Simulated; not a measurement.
**Run report: CuGe4, single-point calculation**

System: CuGe4 (slab, 5 atoms in the cell).
Method: DFT PBE+D3(BJ), scalar-relativistic, plane waves, PAW, PAW set soft_1, no spin polarisation.

The structure derives from an entry of the Crystallography Open Database. Figures and captions count atoms from 1; the log counts them from 0 in places.

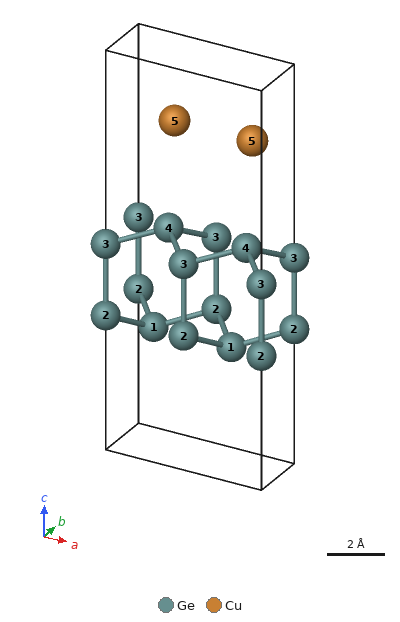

**Figure 1.** The input geometry (ball-and-stick view of the 2 × 1 repeat of the cell, with the vacuum cut short, seen slightly off an axis; atoms are numbered from 1 in the order of the input). An atom can appear more than once, as a periodic image.

**Input**
```yaml
crystal:
  lattice:
    - [4.0303587907, 0.0, 0.0]
    - [-2.0151793953, 3.4903930991, 0.0]
    - [0.0, 0.0, 21.5984135941]
  atoms:
    - { symbol: Ge, position: [0.3333333333, 0.6666666667, 0.1851987871] }
    - { symbol: Ge, position: [0.0, 0.0, 0.2232892486] }
    - { symbol: Ge, position: [0.0, 0.0, 0.3443139717] }
    - { symbol: Ge, position: [0.6666666667, 0.3333333333, 0.3795840634] }
    - { symbol: Cu, position: [1.5555555556, 0.7777777778, 0.5370030324] }
basis:
  ecutwfc: 420
kpoints:
  mp_grid: { grid: [9, 9, 1] }
hamiltonian:
  xc: pbe
  pseudopotentials: { kind: paw, paw: { folder: soft_1 } }
  dispersion: d3bj
scf:
  occupations: { method: gaussian, width: 0.1 }
output:
  forces: true
  eigenvalues: true
  write_density: true
  write_potential: true
  elf: true
  volumetric_format: npy
efield:
  axis: 3
  dipole_correction: true
  ramp_width: 0.04
```

Machine: 1 thread of Arm Neoverse V2, 24 GiB of memory available, shared host.

Command:
```bash
dft run input.yaml --threads 1 --pin off --max-ram 3072MiB --backend cpu --events-out ev --progress --plain --runs-dir out
```

**Output**
```
Engine: dft, aarch64-unknown-linux-gnu
Pseudopotentials: kind: paw
Pseudopotential: Ge, paw, valence charge 14, recommended cutoff 420 eV (normal), [file]
Pseudopotential: Cu, paw, valence charge 19, recommended cutoff 420 eV (normal), [file]
Functional definition: PBE
  parameter kappa = 0.804
  parameter beta = 0.06672455060314922
  exchange = pbe_x(kappa = kappa, mu = beta*pi^2/3)
  correlation = pbe_c(beta = beta)
Crystal: 5 atoms, lattice volume = 303.836 Å³
Basis set: ecut = 420 eV, 5965 PW (Γ), exchange–correlation on 54×54×300 points (8 copies of the dense FFT grid, shifted against one another)
Bands: 45, of which v1, the nominal top of the filled ones, is band 38 counted from 1 (37 counted from 0)
Symmetry: 2 space group operations
Space group: Cm (ITA 8), of the structure as read, at distance tolerance 6.7e-5 Å
k-points: 25 of 81 (time reversal used)
Non-local potential: Ge, projectors of the file, l = 0: 2, l = 1: 2, l = 2: 3, l = 3: 1
Non-local potential: Cu, projectors of the file, l = 0: 3, l = 1: 2, l = 2: 3, l = 3: 1
PAW form: soft (Blöchl's): semilocal exchange-correlation on the pseudo side does not see the compensation charge
PAW one-centre angular grid: Ge, 590 points (default); XC on 64 Gauss nodes
PAW one-centre angular grid: Cu, 590 points (default); XC on 64 Gauss nodes
Initial wavefunctions: pseudopotential atomic-orbital guess
Functional: x = pbe(κ = 0.804, μ = 0.2195149727645171), c = pbe(β = 0.06672455060314922)
SCF iter   1: F=—  HF=-23803.017846 eV  |F-HF|=—  |Δ(HF+E_count)|=         —  Δρ=7.54e-2  dr2=4.40e1  ethr=3.10e-3  p=-0.000 e·Å  D=-2.20e-6 V/Å  ΔV_dip=0.00 eV  dr2_dipole=1.64e1  V_vac-E_F(+/−)=4.95/4.95 eV  ⟨swp⟩=7.2  Hψ=4475  notcnv=0
efield: sawtooth ramp at fractional position 0.8411 (placed from the atoms, in the widest stretch of the axis that holds none; the zero of the levels goes with the place), width 0.0400; the density the first Hamiltonian is built on has a dipole p = -0.000 e·Å; the dipole correction subtracts the counter field D = -2.20e-6 V/Å, which shifts the + side's vacuum level by +0.00 eV against the − side's; the planar-averaged density in the ramp window peaks in size at 6.8e-6 e/Å³
preconditioner: auto → LDOS  [metal: Δε(μ)=0.008 eV  Ē_g=6.166 eV  σ=0.100 eV  W_gap=0.04  n_scr=68 (ndim 8)  ℏωp=11.1 eV  f_vac=0.509  D(μ)=19.61/eV (n_scr^D=190)  β→1.0]
SCF iter   2: F=—  HF=-23801.874660 eV  |F-HF|=—  |Δ(HF+E_count)|=    1.14e0  Δρ=1.92e-2  dr2=3.08e0  ethr=3.10e-3  p=0.056 e·Å  D=3.34e-2 V/Å  ΔV_dip=-0.72 eV  dr2_dipole=1.64e0  V_vac-E_F(+/−)=4.07/4.80 eV  ⟨swp⟩=3.1  Hψ=1748  notcnv=0  defer=44
SCF iter   3: F=—  HF=-23802.832710 eV  |F-HF|=—  |Δ(HF+E_count)|=   9.58e-1  Δρ=4.06e-2  dr2=3.35e0  ethr=3.10e-3  p=-0.027 e·Å  D=-1.62e-2 V/Å  ΔV_dip=0.35 eV  dr2_dipole=4.02e-1  V_vac-E_F(+/−)=4.85/4.50 eV  ⟨swp⟩=3.0  Hψ=2660  notcnv=0  defer=49
SCF iter   4: F=—  HF=-23802.020098 eV  |F-HF|=—  |Δ(HF+E_count)|=   8.13e-1  Δρ=7.42e-3  dr2=9.01e-2  ethr=3.10e-3  p=-0.004 e·Å  D=-2.56e-3 V/Å  ΔV_dip=0.06 eV  dr2_dipole=1.07e-3  V_vac-E_F(+/−)=4.76/4.70 eV  ⟨swp⟩=2.0  Hψ=2400  notcnv=0  defer=50
SCF iter   5: F=—  HF=-23802.044790 eV  |F-HF|=—  |Δ(HF+E_count)|=   2.47e-2  Δρ=1.15e-3  dr2=2.97e-3  ethr=1.20e-4  p=-0.002 e·Å  D=-1.01e-3 V/Å  ΔV_dip=0.02 eV  dr2_dipole=1.00e-3  V_vac-E_F(+/−)=4.71/4.69 eV  ⟨swp⟩=2.0  Hψ=1643  notcnv=0  defer=50
SCF iter   6: F=—  HF=-23802.059456 eV  |F-HF|=—  |Δ(HF+E_count)|=   1.47e-2  Δρ=2.19e-4  dr2=5.42e-4  ethr=3.96e-6  p=-0.003 e·Å  D=-1.89e-3 V/Å  ΔV_dip=0.04 eV  dr2_dipole=2.67e-4  V_vac-E_F(+/−)=4.69/4.65 eV  ⟨swp⟩=2.0  Hψ=1462  notcnv=0  defer=50
SCF iter   7: F=—  HF=-23802.059983 eV  |F-HF|=—  |Δ(HF+E_count)|=   5.27e-4  Δρ=2.98e-4  dr2=2.38e-4  ethr=7.23e-7  p=-0.003 e·Å  D=-2.01e-3 V/Å  ΔV_dip=0.04 eV  dr2_dipole=8.04e-6  V_vac-E_F(+/−)=4.68/4.63 eV  ⟨swp⟩=3.0  Hψ=2106  notcnv=0  defer=50
SCF iter   8: F=—  HF=-23802.059964 eV  |F-HF|=—  |Δ(HF+E_count)|=   1.92e-5  Δρ=9.39e-5  dr2=2.50e-5  ethr=3.17e-7  p=-0.004 e·Å  D=-2.24e-3 V/Å  ΔV_dip=0.05 eV  dr2_dipole=1.21e-6  V_vac-E_F(+/−)=4.68/4.63 eV  ⟨swp⟩=2.8  Hψ=1874  notcnv=0  defer=50
SCF iter   9: F=—  HF=-23802.059914 eV  |F-HF|=—  |Δ(HF+E_count)|=   4.96e-5  Δρ=1.52e-5  dr2=1.18e-6  ethr=3.34e-8  p=-0.004 e·Å  D=-2.38e-3 V/Å  ΔV_dip=0.05 eV  dr2_dipole=1.61e-8  V_vac-E_F(+/−)=4.68/4.63 eV  ⟨swp⟩=2.0  Hψ=1305  notcnv=0  defer=50
SCF iter  10: F=—  HF=-23802.059913 eV  |F-HF|=—  |Δ(HF+E_count)|=   1.27e-6  Δρ=5.54e-6  dr2=2.06e-7  ethr=1.58e-9  p=-0.004 e·Å  D=-2.39e-3 V/Å  ΔV_dip=0.05 eV  dr2_dipole=8.31e-8  V_vac-E_F(+/−)=4.68/4.63 eV  ⟨swp⟩=2.0  Hψ=1916  notcnv=0  defer=50
SCF iter  11: F=-23802.059914 eV  HF=-23802.059914 eV  |F-HF|=3.45e-7  |Δ(HF+E_count)|=   1.30e-6  Δρ=1.94e-6  dr2=2.48e-8  ethr=1.33e-10  p=-0.004 e·Å  D=-2.39e-3 V/Å  ΔV_dip=0.05 eV  dr2_dipole=1.40e-8  V_vac-E_F(+/−)=4.68/4.63 eV  ⟨swp⟩=17.3  Hψ=8230  notcnv=0
SCF 1 converged in 11 iterations: F = -23802.059914 eV  dr2 = 2.48e-8
  greatest PAW one-centre occupation: 1.000 electrons in one spin orbital (limit 2), on the Cu atom at site 4 (counted from 0), in its partial waves of l = 0
```

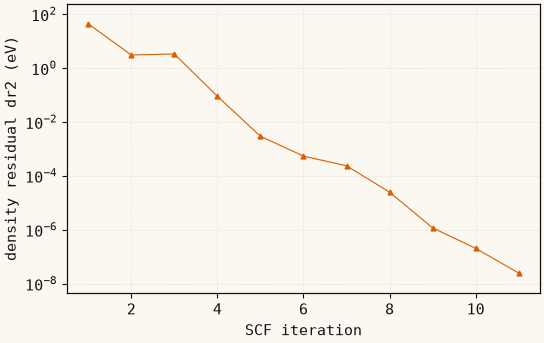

**Figure 2.** Convergence of the self-consistent field: density residual dr2 against the SCF iteration. The residual falls almost steadily, with no more than small rises.

```
WARN: The output density's exchange-correlation potential varies sharply where the density is thin. Do not read a vacuum level from v_tot or v_xc, or from such a field of the output density. On a cell that repeats whose density bears no net charge and no dipole along the vacuum's axis use v_es (v_loc + v_h of the components); under efield.dipole_correction with no amplitude use v_es + v_field, which holds any external_charges[].barrier, or the levels of the report's work_function block, which leave it out; under a non-zero efield.amplitude the vacuum is tilted and has no level; on a cell that repeats and bears such a dipole with no correction it is tilted too, and efield.dipole_correction with no amplitude gives each side of its ramp a level where efield: is served; in a cell that repeats whose density bears a net charge (total_charge, or a fill off its count) it is curved and has none; of a slab under crystal.periodic whose density bears no net charge use v_es, which has a level on each side, short of where the two are joined; of another it falls or rises all the way out and has none; of a slab beside external_charges read slab_vacuum_level instead, which it has where they leave it neutral. The grid or the basis barely resolves most such structure, and the values can differ between equally converged runs; as a rule a tighter scf.convergence.dr2_threshold does not remove it. Where the density itself ripples (under the LDA too) a higher basis.ecutwfc lessens it. The files hold the spikes' plane waves up to the density's cutoff. Files: v_tot_of_output_density and the like, and their columns of v_z.tsv (output.write_potential); v_xc_of_output_density and the like, and their columns of v_comp_z.tsv (output.write_potential_components). Measured: with its Gaussian average of σ = 0.25 Å subtracted twice, the exchange-correlation potential is over 0.1 eV at 592 of the grid points where the equally averaged density (valence and model cores) is under 1e-3 e/Å³, and 0.723 eV at the most among them, at an averaged density of 8.5e-8 e/Å³. The input density's (outcome.potential() and, of a run that writes arrays, v_tot and v_xc) is over 0.1 eV, so measured, at 2143 points of its own thin density, 0.283 eV at the most. See output.write_potential in the manual, Limitations
SCF converged after 11 iterations
Free energy (F): -23802.059914 eV
Harris-Foulkes:  -23802.059914 eV  (|F-HF|=3.45e-7)
Internal energy: -23802.049047 eV  (E = F + TS)
E sigma→0 (E₀):  -23802.054481 eV
Entropy (-TS):   -0.010867 eV (-2.173 meV/atom)
Fermi energy:    -0.012962 eV
Dipole field:    D = -0.002260 V/Å  (p = -0.003795 e·Å, saw-weighted, corrected)
Work function:   Φ+ = 4.6807 eV   Φ− = 4.6319 eV
Levels:          The Fermi level and band energies are counted from a zero that moves with the ramp; work functions are not
--- Per-component energies (eV) ---
  E_band       = -1687.574572
  E_kinetic    = 624.142130
  E_local      = -54963.774831  (includes V_loc(G=0)·N_el)
  E_nonlocal   = 1776.850198
  E_hartree    = 26568.944236
  E_xc         = -347.655704
  E_vxc        = -338.163450  (∫ρ·V_xc dr)
  E_paw        = -9877.441391  (= ΣΔE_a)
  E_vpaw       = -1924.465238  (= ΣTr[D̂ρ^β])
  E_aug_tail   = 0.001049  (compensation charges beyond the density's cutoff)
  E_efield     = 0.000004  (sawtooth field / dipole correction)
  E_vefield    = -0.050081  (∫n·V_field dr)
  E_ewald      = 12418.036098
  E_disp       = -1.150837  (pairwise vdW)
  E_smearing   = -0.010867  (= −TS)
  E_closure    = 0.000000  (closes the sum)
  Σ components = -23802.059914   (vs F -23802.059914, Δ=0.00e0)
--- Forces (eV/Å), atoms counted from 1 ---
  atom   1  Ge    -0.00711415    -0.00410735     0.16291078
  atom   2  Ge     0.00440467     0.00254304    -0.10115861
  atom   3  Ge     0.01847060     0.01066401    -0.06421380
  atom   4  Ge    -0.03535795    -0.02041392     0.40146559
  atom   5  Cu     0.01959707     0.01131438    -0.39900818
  max |Σ_I F_I| component: 4.21e-6 eV/Å
--- Band table (eV; the first three rows and the last of 25) ---
  k-point 0: bands = ["-110.5981", "-68.0442", "-68.0347", "-68.0036", "-24.4372", "-24.4370", "-24.4090", "-24.3837", "-24.3830", "-24.3438", "-24.3438", "-24.3122", "-24.2870", "-24.2868", "-24.2487", "-24.2096", "-24.1998", "-24.1988", "-24.1635", "-24.1629", "-24.1080", "-24.1079", "-24.0707", "-24.0707", "-11.5988", "-10.7146", "-5.2816", "-2.4781", "-1.5136", "-0.9249", "-0.9244", "-0.8376", "-0.8343", "-0.8220", "-0.5438", "-0.5435", "0.0484", "0.0491", "0.6779", "1.1633", "1.6674", "3.4780", "3.6909", "3.6974", "4.1589"]
  k-point 1: bands = ["-110.5981", "-68.0442", "-68.0347", "-68.0036", "-24.4429", "-24.4401", "-24.4107", "-24.3781", "-24.3774", "-24.3450", "-24.3431", "-24.3090", "-24.2844", "-24.2821", "-24.2490", "-24.2103", "-24.2094", "-24.2041", "-24.1577", "-24.1540", "-24.1172", "-24.1164", "-24.0674", "-24.0632", "-11.4662", "-10.5801", "-5.3038", "-2.6907", "-1.8731", "-1.5069", "-0.9624", "-0.9299", "-0.9104", "-0.8557", "-0.8293", "-0.8113", "-0.5593", "-0.1910", "1.5178", "1.8409", "2.1771", "3.3326", "3.8090", "4.0677", "4.1337"]
  k-point 2: bands = ["-110.5981", "-68.0442", "-68.0347", "-68.0036", "-24.4510", "-24.4453", "-24.4158", "-24.3694", "-24.3685", "-24.3455", "-24.3390", "-24.3042", "-24.2773", "-24.2713", "-24.2521", "-24.2274", "-24.2231", "-24.1905", "-24.1533", "-24.1404", "-24.1329", "-24.1311", "-24.0655", "-24.0508", "-11.0754", "-10.1838", "-5.6039", "-3.9629", "-2.8450", "-1.5018", "-1.3712", "-1.0013", "-0.9175", "-0.8763", "-0.8692", "-0.8331", "-0.6888", "-0.4657", "1.0993", "2.1432", "2.3682", "3.7761", "4.3392", "4.8022", "4.8817"]
  k-point 24: bands = ["-110.5981", "-68.0442", "-68.0348", "-68.0036", "-24.4564", "-24.4519", "-24.4266", "-24.3621", "-24.3520", "-24.3415", "-24.3304", "-24.3164", "-24.2633", "-24.2569", "-24.2474", "-24.2439", "-24.2271", "-24.1802", "-24.1631", "-24.1526", "-24.1400", "-24.1097", "-24.0923", "-24.0268", "-9.5331", "-8.7089", "-7.5134", "-7.0435", "-2.7777", "-2.3135", "-2.2324", "-1.0904", "-0.9473", "-0.9105", "-0.8584", "-0.8083", "-0.6935", "0.3227", "1.1108", "2.0435", "2.4193", "2.7265", "3.3491", "4.6986", "5.6151"]
```

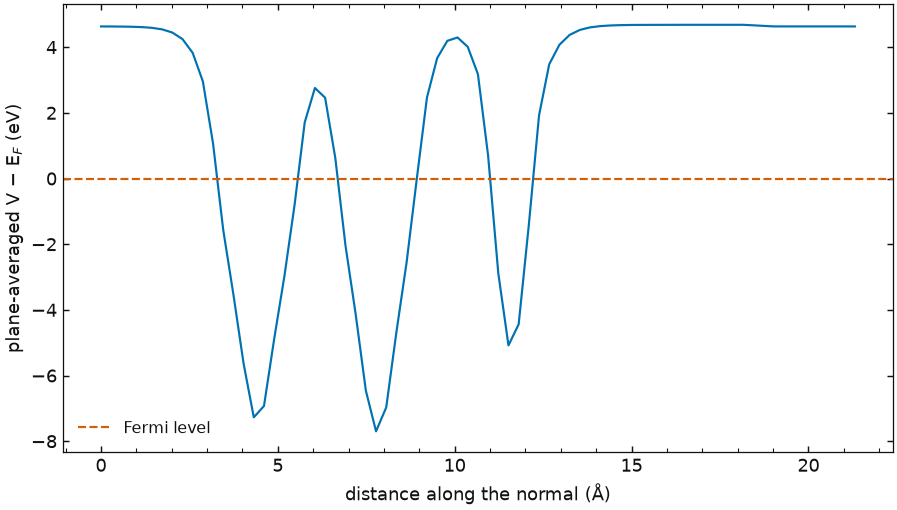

**Figure 3.** Plane average of the electrostatic potential energy of an electron across the cell, from the Fermi level. The vacuum level lies 4.68 eV above the Fermi level on the upper side and 4.63 eV on the lower.

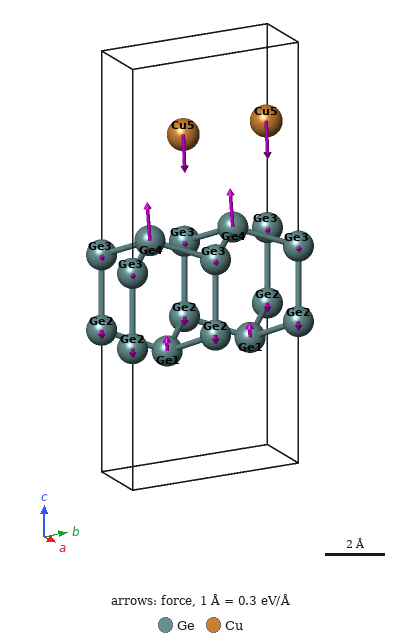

**Figure 4.** Forces on the atoms as pink arrows (ball-and-stick view of the 1 × 2 repeat of the cell, with the vacuum cut short, seen slightly off an axis; atoms are numbered from 1 in the order of the input). The largest act on Ge4 (0.40 eV/Å); Cu5 (0.40 eV/Å); Ge1 (0.16 eV/Å). The geometry is not a stationary point of this energy.

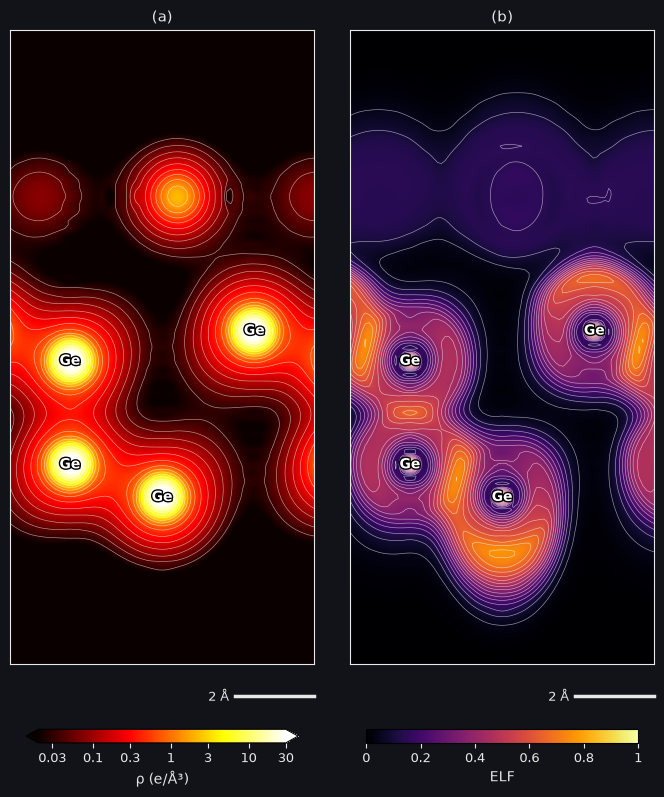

**Figure 5.** (a) valence electron density; (b) electron localisation function on the (110) plane of the calculation cell, a cut from vacuum to vacuum. The section cuts through Ge sites. Ge–Ge (2.47 Å): ρ is about 0.48 e/Å³ halfway; the ELF peaks at about 0.75 between the atoms, which marks localised, shared-pair bonding. Ge–Ge (2.61 Å): ρ is about 0.36 e/Å³ halfway; the ELF peaks at about 0.65 between the atoms. The density dies away to nearly zero in the vacuum. The strong features right at Ge lie inside the PAW spheres (semicore, d or f shells) and say nothing about bonding. In a PAW calculation such maps are meaningful between the atoms, not at the nuclei.

**Summary**

```tsv
quantity	value
outcome	converged
electrons treated	75
free energy	−23802.0599 eV
work function, top face	4.68 eV
work function, bottom face	4.63 eV
Fermi energy	−0.013 eV
gap on the k-point mesh	none (metallic)
work function (upper face)	4.68 eV
largest force (length of the vector)	0.404 eV/Å
wall time	47 s
peak memory	0.57 GiB
```

The program warns: the exchange-correlation potential is rough where the density is thin.
